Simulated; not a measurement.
# k-point convergence of GW for GaAs (F-43m)

How dense a mesh does GW need for GaAs (F-43m), and how does the time grow?

Program: an electronic-structure code. Level of theory: G0W0 on PBE, plane waves, PAW; PAW set soft_1. Results are calculated unless marked as measured.

**1. The starting structure**

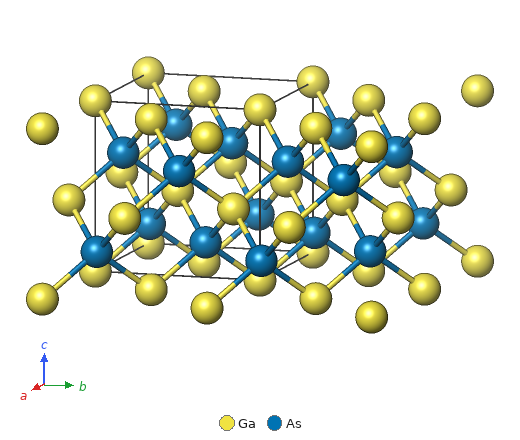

The cell as given, slightly off an axis (gallium yellow, arsenic blue). 2×2×1 cells are drawn. This picture shows the conventional cell, with its axes. Bonds to atoms that aren't drawn are left out. Some periodic images of atoms are drawn too.

The cell and positions come from the Crystallography Open Database and are kept as given unless a step says otherwise.

**2. The 4×4×4 mesh**

Now the one-shot GW correction: screening in the RPA, then the self-energy of the levels asked for. This step takes PAW set soft_1 files.

Contents of input.yaml:

```yaml
crystal:
  lattice:
    - [0.0, 2.82685, 2.82685]
    - [2.82685, 0.0, 2.82685]
    - [2.82685, 2.82685, 0.0]
  atoms:
    - { symbol: Ga, position: [0.0, 0.0, 0.0] }
    - { symbol: As, position: [0.25, 0.25, 0.25] }
kpoints:
  mp_grid: { grid: [4, 4, 4] }
hamiltonian:
  xc: pbe
  pseudopotentials: { kind: paw, paw: { folder: soft_1 } }
scf:
  occupations: { method: fixed }
gw:
  n_empty_bands: 102
  ecut_chi: 100
  qp_bands: [v2, c2]
  qp_kpoints: band_edges
  screening: { model: contour_deformation }
```

Launch:

```
> dft run input.yaml --threads 3 --pin off --max-ram 92160MiB --backend cuda --events-out ev --progress --plain --runs-dir out --devices 1 --max-vram 13GiB
```

Numbers of over 12 decimals in the logs are rounded to 6 here.

The log of the run:

```text
GPUs: using 1 of 1 available (devices: 1).
Engine: dft, x86_64-unknown-linux-gnu
Pseudopotentials: kind: paw
Pseudopotential: Ga, paw, valence charge 13, recommended cutoff 420 eV (normal), soft_1/Ga.paw
Pseudopotential: As, paw, valence charge 15, recommended cutoff 420 eV (normal), soft_1/As.paw
Functional definition: PBE
  parameter kappa = 0.804
  parameter beta = 0.066725
  exchange = pbe_x(kappa = kappa, mu = beta*pi^2/3)
  correlation = pbe_c(beta = beta)
device memory: the entry about to start is reckoned to put 0.8 GiB on a device that reports 43.4 GiB free (of which the cap on the GPU budget leaves the run 13.0 GiB)
GPU FFT provider: cuFFT
GPU libraries: cuBLAS 13.8.2, cuFFT 12.4.0, cuSOLVER 12.3.4
Crystal: 2 atoms, lattice volume = 45.179 Å³
Basis set: ecut = 420 eV, 893 PW (Γ)
Bands: 18, of which v1, the nominal top of the filled ones, is band 14 counted from 1 (13 counted from 0)
Symmetry: 24 space group operations
Space group: F-43m (ITA 216), of the structure as read, at distance tolerance 3.6e-5 Å
k-points: 8 of 64 (time reversal used)
Non-local potential: Ga, projectors of the file, l = 0: 2, l = 1: 2, l = 2: 3, l = 3: 1
Non-local potential: As, projectors of the file, l = 0: 2, l = 1: 2, l = 2: 3, l = 3: 1
PAW form: soft (Blöchl's): semilocal exchange-correlation on the pseudo side does not see the compensation charge
PAW one-centre angular grid: Ga, 590 points (default); XC on 64 Gauss nodes
PAW one-centre angular grid: As, 590 points (default); XC on 64 Gauss nodes
Initial density: superposition of atomic densities (chi_scale 0.1, normalization cell, long waves kept (reshape's long-wave potential 0.00 eV rms))
Initial wavefunctions: pseudopotential atomic-orbital guess
GPU buffer pool allocated for 19683 grid points (all kernels)
GPU transforms: local potential and band sums: pruned to the plane-wave sphere, on 25×27×27
Functional: x = pbe(κ = 0.804, μ = 0.219515), c = pbe(β = 0.066725)
SCF iter   1: F=—  HF=-8639.764876 eV  |F-HF|=—  |Δ(HF+E_count)|=         —  Δρ=4.60e-2  dr2=5.43e-1  ethr=3.10e-3  ⟨swp⟩=4.5  Hψ=622  notcnv=0  defer=10
preconditioner: auto → none  [insulator: Δε(μ)=0.521 eV  Ē_g=15.649 eV  n_scr=14 (ndim 8)  ℏωp=23.4 eV  f_vac=0.001  ε∞_Penn≈3.2]
SCF iter   2: F=—  HF=-8639.685823 eV  |F-HF|=—  |Δ(HF+E_count)|=   7.91e-2  Δρ=1.98e-2  dr2=9.93e-2  ethr=1.94e-3  ⟨swp⟩=2.0  Hψ=229  notcnv=0  defer=11
SCF iter   3: F=—  HF=-8639.679029 eV  |F-HF|=—  |Δ(HF+E_count)|=   6.79e-3  Δρ=5.60e-3  dr2=7.02e-3  ethr=3.55e-4  ⟨swp⟩=2.2  Hψ=243  notcnv=0  defer=10
SCF iter   4: F=—  HF=-8639.672949 eV  |F-HF|=—  |Δ(HF+E_count)|=   6.08e-3  Δρ=9.07e-4  dr2=1.52e-4  ethr=2.51e-5  ⟨swp⟩=2.5  Hψ=244  notcnv=0  defer=12
SCF iter   5: F=—  HF=-8639.673057 eV  |F-HF|=—  |Δ(HF+E_count)|=   1.08e-4  Δρ=2.88e-4  dr2=2.07e-5  ethr=5.42e-7  ⟨swp⟩=2.0  Hψ=271  notcnv=0  defer=11
SCF iter   6: F=—  HF=-8639.673070 eV  |F-HF|=—  |Δ(HF+E_count)|=   1.35e-5  Δρ=7.55e-5  dr2=1.41e-6  ethr=7.40e-8  ⟨swp⟩=2.0  Hψ=261  notcnv=0  defer=8
SCF iter   7: F=-8639.673071 eV  HF=-8639.673071 eV  |F-HF|=6.45e-8  |Δ(HF+E_count)|=   4.22e-7  Δρ=1.14e-5  dr2=4.49e-8  ethr=3.57e-10  ⟨swp⟩=4.0  Hψ=685  notcnv=0
SCF 1 converged in 7 iterations: F = -8639.673071 eV  dr2 = 4.49e-8
[...]
device memory: the entry about to start is reckoned to put 1.3 GiB on a device that reports 43.2 GiB free (of which the cap on the GPU budget leaves the run 13.0 GiB)
NSCF: frozen V_eff on 8 k-points
[...]
device memory: the entry about to start is reckoned to put 2.0 GiB on a device that reports 43.2 GiB free (of which the cap on the GPU budget leaves the run 13.0 GiB)
NSCF: frozen V_eff on 8 k-points
G₀W₀ screening: q 1/8
[... further progress lines ...]
device memory: the entry about to start is reckoned to put 0.3 GiB on a device that reports 43.2 GiB free (of which the cap on the GPU budget leaves the run 13.0 GiB)
NSCF: frozen V_eff on 1 k-points
SCF converged after 7 iterations
Free energy (F): -8639.673071 eV
Harris-Foulkes:  -8639.673071 eV  (|F-HF|=6.45e-8)
Internal energy: -8639.673071 eV  (E = F + TS)
E sigma→0 (E₀):  -8639.673071 eV
Fermi energy:    7.972274 eV
--- Per-component energies (eV) ---
  E_band       = -317.846635
  E_kinetic    = 210.415325
  E_local      = -3660.124984  (includes V_loc(G=0)·N_el)
  E_nonlocal   = -485.743421
  E_hartree    = 2134.173457
  E_xc         = -133.939773
  E_vxc        = -130.045653  (∫ρ·V_xc dr)
  E_paw        = -4005.725649  (= ΣΔE_a)
  E_vpaw       = -520.686171  (= ΣTr[D̂ρ^β])
  E_aug_tail   = -0.000239  (compensation charges beyond the density's cutoff)
  E_ewald      = -2698.727786
  E_smearing   = -0.000000  (= −TS)
  E_closure    = 0.000000  (closes the sum)
  Σ components = -8639.673071   (vs F -8639.673071, Δ=0.00e0)
--- Band table (eV; the first three rows and the last of 8) ---
  k-point 0: bands = [... 10 lower, -4.7569, 7.9723, 7.9723, 7.9723, 8.4793, 11.6785, 11.6785, 11.6785]
  k-point 1: bands = [... 10 lower, -4.0637, 3.8250, 7.2901, 7.2901, 9.4073, 12.5477, 12.5477, 13.9238]
  k-point 2: bands = [... 10 lower, -2.9882, 1.3203, 6.8251, 6.8251, 8.9575, 12.5878, 12.5878, 15.7167]
  k-point 7: bands = [... 10 lower, -2.1869, 1.3227, 4.4292, 4.6184, 12.5822, 12.6837, 13.3590, 14.0055]
--- G₀W₀: contour deformation, 7 samples at zero and on the imaginary axis and 2 off it, 64 q-points, 102 empty bands' worth ---
  eigenvalues of the whole cell's RPA ε∞ on this k-mesh (on a slab, of 1 + 4πα/V) = 140.2314, 140.2314, 140.2314; static W/v taken at q = 0 is 0.007131
  bands read: the sum over 116 bands ends inside a degenerate multiplet in 3 slots, whose members it reads at an even weight; the widest, k=0: bands 115 to 117 (counted from 1) at 2/3 each
  gw.qp_kpoints: band_edges: 5 of 8 stored k-points solved, in 1 pass; an edge of the gap read off the rows below is read off those points alone
    valence top: of the k-points left out ik 5 came nearest to being solved in a further pass, in band 14 (counted from 1, as in the quasiparticle table): it holds the edge there only if its correction is more favourable than any solved in that band by at least 1.226 eV; those differ by 0.096 eV
    conduction bottom: of the k-points left out ik 4 came nearest to being solved in a further pass, in band 15 (counted from 1, as in the quasiparticle table): it holds the edge there only if its correction is more favourable than any solved in that band by at least 1.118 eV; those differ by 0.561 eV
    ik  band        ε_KS         Σx   Σc(E_QP)       V_xc       Z   E_QP_lin       E_QP  E_QP is
     0    13      7.9723   -17.1616     1.4337   -15.3223  0.7576     7.5597     7.5666  root
     0    14      7.9723   -17.1616     1.4337   -15.3223  0.7576     7.5597     7.5666  root
     0    15      8.4793   -11.6241    -4.0129   -16.0509  0.7665     8.9004     8.8932  root
     0    16     11.6785    -7.7325    -4.3647   -12.1841  0.7528    11.7657    11.7654  root
     1    13      7.2901   -16.6131     1.5741   -14.6082  0.7533     6.8507     6.8592  root
     1    14      7.2901   -16.6131     1.5741   -14.6082  0.7533     6.8507     6.8592  root
     1    15      9.4073    -9.5859    -4.0152   -13.8137  0.7654     9.6215     9.6199  root
     1    16     12.5477    -7.8020    -4.5841   -12.4777  0.7507    12.6396    12.6393  root
     2    13      6.8251   -16.4951     1.7613   -14.2792  0.7495     6.3601     6.3705  root
     2    14      6.8251   -16.4951     1.7613   -14.2792  0.7495     6.3601     6.3705  root
     2    15      8.9575    -9.5721    -3.8994   -13.6501  0.7683     9.1372     9.1362  root
     2    16     12.5878    -7.2665    -4.5654   -11.8615  0.7455    12.6174    12.6173  root
     3    13      6.2742   -15.9982     1.8603   -13.6659  0.7429     5.7904     5.8022  root
     3    14      6.2742   -15.9982     1.8603   -13.6659  0.7429     5.7904     5.8022  root
     3    15      9.9347    -7.5989    -3.9703   -11.5607  0.7679     9.9261     9.9261  root
     3    16     11.2282    -8.5784    -4.3236   -13.0116  0.7534    11.3382    11.3378  root
     6    13      5.2848   -15.7949     2.2809   -13.0122  0.7279     4.7647     4.7829  root
     6    14      5.2848   -15.7949     2.2809   -13.0122  0.7279     4.7647     4.7829  root
     6    15      9.4175    -6.7456    -3.8463   -10.4445  0.7756     9.2707     9.2701  root
     6    16      9.6179    -8.0198    -3.8772   -11.8818  0.7696     9.6027     9.6027  root
```

The job ended after 12 s (1 × NVIDIA H100 80GB HBM3 (shared by 6 runs) with 3 threads of AMD EPYC 7R13 (Zen 3), shared host; peak memory 1.1 GiB).

This step gave:

```
bands summed                                 : 116
RPA ε∞ on this mesh (eigenvalues)            : 140.2, 140.2, 140.2
plane waves in the screening matrix          : 113
q-points in the mesh                         : 64
G0W0 gap on the mesh                         : 1.327 eV
k of the valence top                         : 0, 0, 0
k of the conduction bottom                   : 0, 0, 0
starting gap on the mesh                     : 0.5070 eV
Z at the valence top                         : 0.7576
Z at the conduction bottom                   : 0.7665
least direct G0W0 gap on the computed points : 1.327 eV
```

The gap on the mesh goes from 0.51 eV to 1.33 eV, a correction of +0.82 eV. Between the two edge states, bare exchange in place of the xc potential would open the gap by 6.27 eV, and correlation takes back 5.45 eV.

**3. The 6×6×6 mesh**

Only the mesh changes. It samples the long-range screening, which converges on its own terms.

Changes to input.yaml since step 2:

```diff
@@ -9,3 +9,3 @@
 kpoints:
-  mp_grid: { grid: [4, 4, 4] }
+  mp_grid: { grid: [6, 6, 6] }
 hamiltonian:
```

The log of the run:

```text
GPUs: using 1 of 1 available (devices: 1).
[...]
GPU FFT provider: cuFFT
GPU libraries: cuBLAS 13.8.2, cuFFT 12.4.0, cuSOLVER 12.3.4
Crystal: 2 atoms, lattice volume = 45.179 Å³
Basis set: ecut = 420 eV, 893 PW (Γ)
Bands: 18, of which v1, the nominal top of the filled ones, is band 14 counted from 1 (13 counted from 0)
[... 1 set-up line as in the run before ...]
[...]
k-points: 16 of 216 (time reversal used)
[...]
GPU buffer pool allocated for 19683 grid points (all kernels)
[...]
SCF iter   1: F=—  HF=-8639.912317 eV  |F-HF|=—  |Δ(HF+E_count)|=         —  Δρ=4.43e-2  dr2=4.96e-1  ethr=3.10e-3  ⟨swp⟩=4.5  Hψ=1239  notcnv=0  defer=24
[...]
SCF iter   7: F=-8639.826293 eV  HF=-8639.826293 eV  |F-HF|=1.51e-8  |Δ(HF+E_count)|=   6.87e-8  Δρ=1.05e-5  dr2=3.92e-8  ethr=3.57e-10  ⟨swp⟩=4.2  Hψ=1320  notcnv=0
SCF 1 converged in 7 iterations: F = -8639.826293 eV  dr2 = 3.92e-8
[...]
0    13      7.9331   -16.8657     1.1486   -15.3218  0.7493     7.5257     7.5378  root
     0    14      7.9331   -16.8657     1.1486   -15.3218  0.7493     7.5257     7.5378  root
     0    15      8.4491   -12.0394    -3.6065   -16.0455  0.7606     8.8611     8.8488  root
     0    16     11.6676    -7.8370    -4.2425   -12.1900  0.7451    11.7788    11.7781  root
     1    13      7.5527   -16.5279     1.2408   -14.8767  0.7471     7.1287     7.1424  root
     1    14      7.5527   -16.5279     1.2408   -14.8767  0.7471     7.1287     7.1424  root
     1    15      9.5664   -10.4272    -3.7131   -14.3934  0.7566     9.8232     9.8195  root
     1    16     12.2146    -7.9984    -4.4041   -12.5239  0.7393    12.3368    12.3361  root
[...]
12    13      5.2564   -15.6704     2.1588   -13.0194  0.7205     4.7318     4.7643  root
    12    14      5.2564   -15.6704     2.1588   -13.0194  0.7205     4.7318     4.7643  root
    12    15      9.3994    -6.8910    -3.6848   -10.4650  0.7674     9.2892     9.2887  root
    12    16      9.5941    -8.1810    -3.7121   -11.9072  0.7613     9.6082     9.6082  root
[key lines of the parts left out:]
SCF converged after 7 iterations
Free energy (F): -8639.826293 eV
Fermi energy:    7.933069 eV
```

It took 19 s on 1 × NVIDIA H100 80GB HBM3 (shared by 6 runs) with 3 threads; peak memory 1.1 GiB.

This step gave:

```yaml
bands_summed: 116
rpa_eps_infinity_on_this_mesh_eigenvalues: 50.08, 50.08, 50.08
plane_waves_in_the_screening_matrix: 113
q_points_in_the_mesh: 216
g0w0_gap_on_the_mesh: 1.311 eV
k_of_the_valence_top: 0, 0, 0
k_of_the_conduction_bottom: 0, 0, 0
starting_gap_on_the_mesh: 0.5160 eV
z_at_the_valence_top: 0.7493
z_at_the_conduction_bottom: 0.7606
least_direct_g0w0_gap_on_the_computed_points: 1.311 eV
```

Against the run with 4×4×4 mesh, 102 empty bands, screening to 100 eV, PAW set soft_1 files, the gap moves by −0.016 eV.

**4. The 8×8×8 mesh**

Changes to input.yaml since step 3:

```diff
@@ -9,3 +9,3 @@
 kpoints:
-  mp_grid: { grid: [6, 6, 6] }
+  mp_grid: { grid: [8, 8, 8] }
 hamiltonian:
```

The log of the run:

```text
GPUs: using 1 of 1 available (devices: 1).
[...]
GPU FFT provider: cuFFT
GPU libraries: cuBLAS 13.8.2, cuFFT 12.4.0, cuSOLVER 12.3.4
Crystal: 2 atoms, lattice volume = 45.179 Å³
Basis set: ecut = 420 eV, 893 PW (Γ)
Bands: 18, of which v1, the nominal top of the filled ones, is band 14 counted from 1 (13 counted from 0)
[... 1 set-up line as in the run before ...]
[...]
k-points: 29 of 512 (time reversal used)
[...]
23    16     12.0999    -6.8373    -4.2714   -11.0966  0.7464    12.0879    12.0879  root
    28    13      4.3954   -15.4086     2.5375   -12.3707  0.7019     3.8378     3.8950  root ?
    28    14      4.5886   -14.8378     2.3219   -12.0242  0.7068     4.0472     4.0969  root ?
    28    15     12.5493    -9.4656    -4.8424   -14.6014  0.7152    12.8492    12.8427  root
    28    16     12.6495    -7.3591    -4.3428   -11.6556  0.7366    12.6034    12.6032  root
[key lines of the parts left out:]
SCF converged after 7 iterations
Free energy (F): -8639.846300 eV
Fermi energy:    7.925754 eV
```

It took 37 s on 1 × NVIDIA H100 80GB HBM3 (shared by 6 runs) with 3 threads; peak memory 1.2 GiB.

Numbers from this step:

- bands summed: 116
- RPA ε∞ on this mesh (eigenvalues): 28.03, 28.03, 28.03
- plane waves in the screening matrix: 113
- G0W0 gap on the mesh: 1.320 eV
- k of the valence top: 0, 0, 0
- k of the conduction bottom: 0, 0, 0
- starting gap on the mesh: 0.5181 eV
- least direct G0W0 gap on the computed points: 1.320 eV

Against the run with 6×6×6 mesh, 102 empty bands, screening to 100 eV, PAW set soft_1 files, the gap moves by +0.009 eV.

**5. The 10×10×10 mesh**

Changes to input.yaml since step 4:

```diff
@@ -9,3 +9,3 @@
 kpoints:
-  mp_grid: { grid: [8, 8, 8] }
+  mp_grid: { grid: [10, 10, 10] }
 hamiltonian:
```

The log of the run:

```text
GPUs: using 1 of 1 available (devices: 1).
[...]
GPU FFT provider: cuFFT
GPU libraries: cuBLAS 13.8.2, cuFFT 12.4.0, cuSOLVER 12.3.4
Crystal: 2 atoms, lattice volume = 45.179 Å³
Basis set: ecut = 420 eV, 893 PW (Γ)
Bands: 18, of which v1, the nominal top of the filled ones, is band 14 counted from 1 (13 counted from 0)
[... 1 set-up line as in the run before ...]
[...]
k-points: 47 of 1000 (time reversal used)
[...]
34    16     12.1112    -6.8352    -4.2696   -11.1100  0.7511    12.1163    12.1163  root
    46    13      4.4657   -15.4126     2.4187   -12.4208  0.7071     3.9007     3.8927  root
    46    14      4.6401   -14.8824     2.2370   -12.0935  0.7118     4.0887     4.0881  root ?
    46    15     11.8469    -7.3577    -4.2446   -11.6117  0.7494    11.8564    11.8564  root
    46    16     11.9696    -8.8097    -4.4875   -13.5061  0.7354    12.1812    12.1785  root
[key lines of the parts left out:]
SCF converged after 7 iterations
Free energy (F): -8639.850036 eV
Fermi energy:    7.924051 eV
```

The job ended after 88 s (1 × NVIDIA H100 80GB HBM3 (shared by 6 runs) with 3 threads; peak memory 1.3 GiB).

Numbers from this step:

```yaml
bands_summed: 116
rpa_eps_infinity_on_this_mesh_eigenvalues: 20.21, 20.21, 20.21
plane_waves_in_the_screening_matrix: 113
g0w0_gap_on_the_mesh: 1.336 eV
k_of_the_valence_top: 0, 0, 0
k_of_the_conduction_bottom: 0, 0, 0
starting_gap_on_the_mesh: 0.5186 eV
least_direct_g0w0_gap_on_the_computed_points: 1.336 eV
```

Against the run with 8×8×8 mesh, 102 empty bands, screening to 100 eV, PAW set soft_1 files, the gap moves by +0.016 eV.

**6. The meshes together**

Times are wall times on 1 × NVIDIA H100 80GB HBM3 (shared by 6 runs) with 3 threads of AMD EPYC 7R13 (Zen 3), shared host, good to a factor of about two.

```
    mesh  points  irreducible  start (eV)  G0W0 (eV)  shift (eV)  RPA ε∞ (mean)  time
   4×4×4      64            8       0.507      1.327      +0.820         140.23  12 s
   6×6×6     216           16       0.516      1.311      +0.795          50.08  19 s
   8×8×8     512           29       0.518      1.320      +0.802          28.03  37 s
10×10×10    1000           47       0.519      1.336      +0.817          20.21  88 s
```

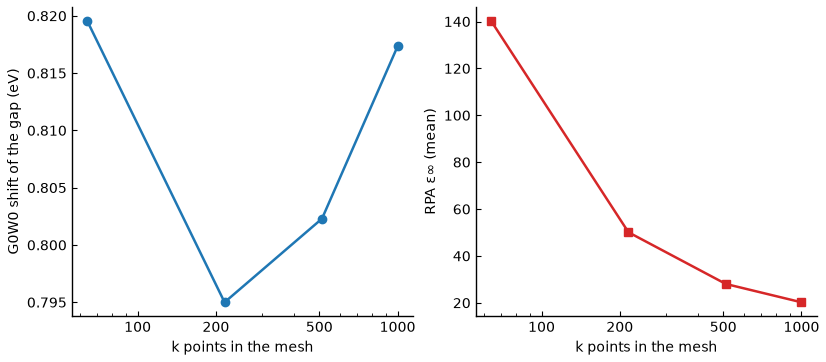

Shift and screening against the mesh.

**7. Outcome**

```yaml
4x4x4: 1.327 eV (shift +0.820)
6x6x6: 1.311 eV (shift +0.795)
8x8x8: 1.320 eV (shift +0.802)
10x10x10: 1.336 eV (shift +0.817)
settings: PBE start, 102 empty bands, 100 eV
```

The shift is +0.82 eV on 4×4×4 and +0.82 eV on 10×10×10; the last step moves it by +0.015 eV. The RPA ε∞ (mean) ranges from 20.21 to 140.23 and ends at 20.21; the coarsest mesh overstates it. From 64 to 1000 points the time grows 7.3-fold. Bands and cutoff are modest here, so the values stand off the basis limit. The many-body steps are scalar-relativistic: spin-orbit coupling is not in them. The program marks a band-edge row as in doubt, so the gap is less sure than its digits.

[Paths, hosts, dates, memory and timing lines, banners, echoed tables and standing remarks are left out of the program output.]

[Logs are printed without paths, hosts, clocks, repeated set-up lines and the standing remarks that a program may print on its own settings, such as how far it seeks lower states.]

[Runs of the session that timed out or met a known fault of the program may be left out.]

[Cells called generated may have been cut or substituted from an entry of the Crystallography Open Database or the Materials Project.]

[Hosts, paths, dates, database ids (printed as entryN), source tags and the programs' standing remarks are cut or masked in the printed files.]
